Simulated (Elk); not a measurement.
```
Te Y
1.0
     6.08000    0.00000    0.00000
     0.00000    6.08000    0.00000
     0.00000    0.00000    6.08000
Te Y
4 4
Direct
  0.00000 0.00000 0.00000
  0.50000 0.50000 0.00000
  0.50000 0.00000 0.50000
  0.00000 0.50000 0.50000
  0.50000 0.00000 0.00000
  0.00000 0.50000 0.00000
  0.00000 0.00000 0.50000
  0.50000 0.50000 0.50000
```

Space group Fm-3m.

Theory: Elk Kohn-Sham DFT of a periodic cell, PBE, APW+lo converged (Elk 11.2.3 (patched build)).

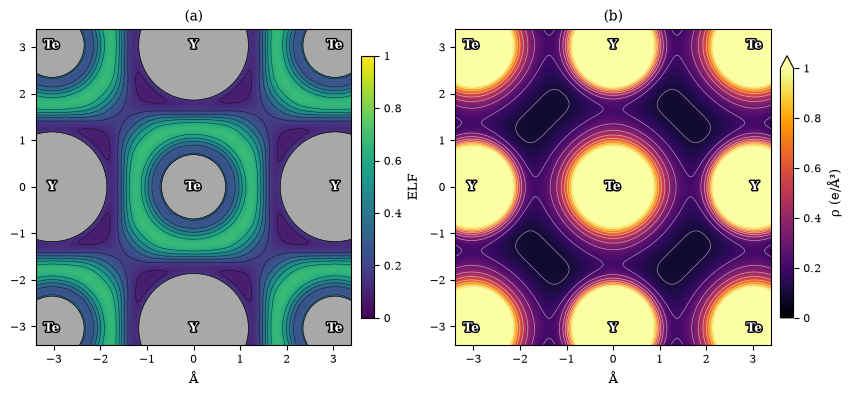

YTe. (a) ELF; (b) electron density on the (100) plane of the conventional cell. Grey discs cover the atomic cores in the ELF map.

### Interpret the plot.

- Atoms in the plane: Te and Y.
- Y–Te (3.04 Å): ρ is about 0.23 e/Å³ halfway; the ELF peaks at about 0.65 in the valence shell of Te, 1.3 Å from its nucleus, and is about 0.35 at the midpoint.
- Between the atoms the lowest density in this plane is 0.08 e/Å³.

The PBE single point behind this (2 atoms in its input) took 32 s (wall time) on 4 threads of Arm Neoverse V2. Command: `OMP_NUM_THREADS=4 elk`. The host was shared, so the time is rough.
